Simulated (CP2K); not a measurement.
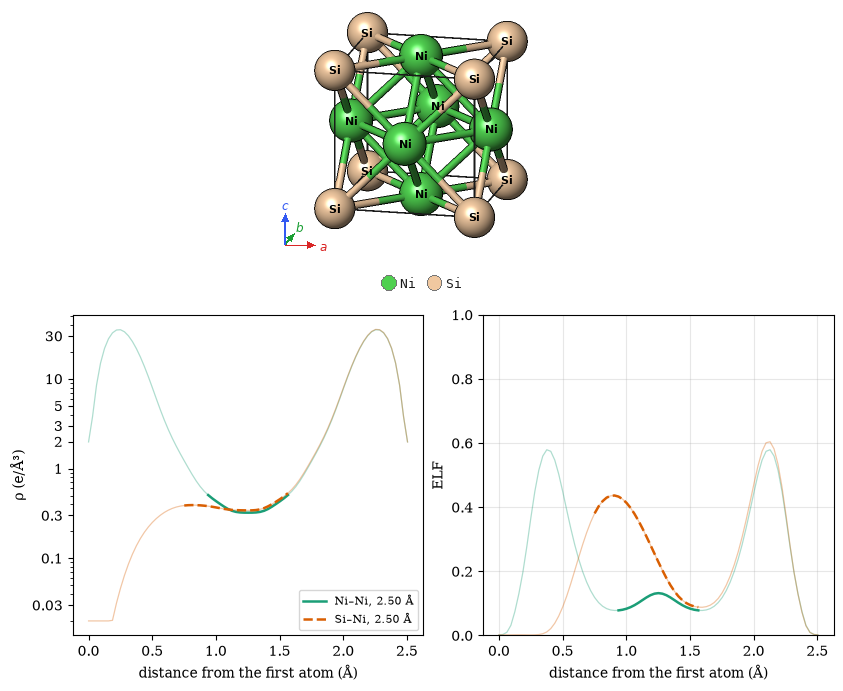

SiNi₃. Valence pseudo-density and electron localisation function of the up spins along straight lines between neighbouring atoms. Thin, pale parts lie inside the atomic spheres. The structure is drawn too.

Space group Pm-3m; computed pressure about −13 GPa in this cell; spin-polarised, but the moments vanished.

Theory: Kohn-Sham DFT of a periodic cell, PBEsol, GTH-PBE with UZH-TZVP basis (short-range sets on d metals) in CP2K.

In a pseudopotential calculation such maps are meaningful between the atoms, not at the nuclei.

```
CELL_PARAMETERS angstrom
3.54200 0.00000 0.00000
0.00000 3.54200 0.00000
0.00000 0.00000 3.54200
ATOMIC_POSITIONS crystal
Ni 0.50000 0.50000 0.00000
Ni 0.50000 0.00000 0.50000
Ni 0.00000 0.50000 0.50000
Si 0.00000 0.00000 0.00000
```

Compare the contacts.

Ni–Ni (2.50 Å): ρ is about 0.32 e/Å³ halfway; the ELF is about 0.15 at the midpoint.
Si–Ni (2.50 Å): ρ is about 0.34 e/Å³ halfway; the ELF is about 0.25 at the midpoint.

The PBEsol single point behind this (4 atoms in its input) needed 2.2 min on 3 MPI ranks of Arm Neoverse V1. Launch command: `OMP_NUM_THREADS=1 mpirun -n 3 cp2k.psmp -i sini3_scf.inp -o sini3_scf.out`. The host was shared with other jobs.
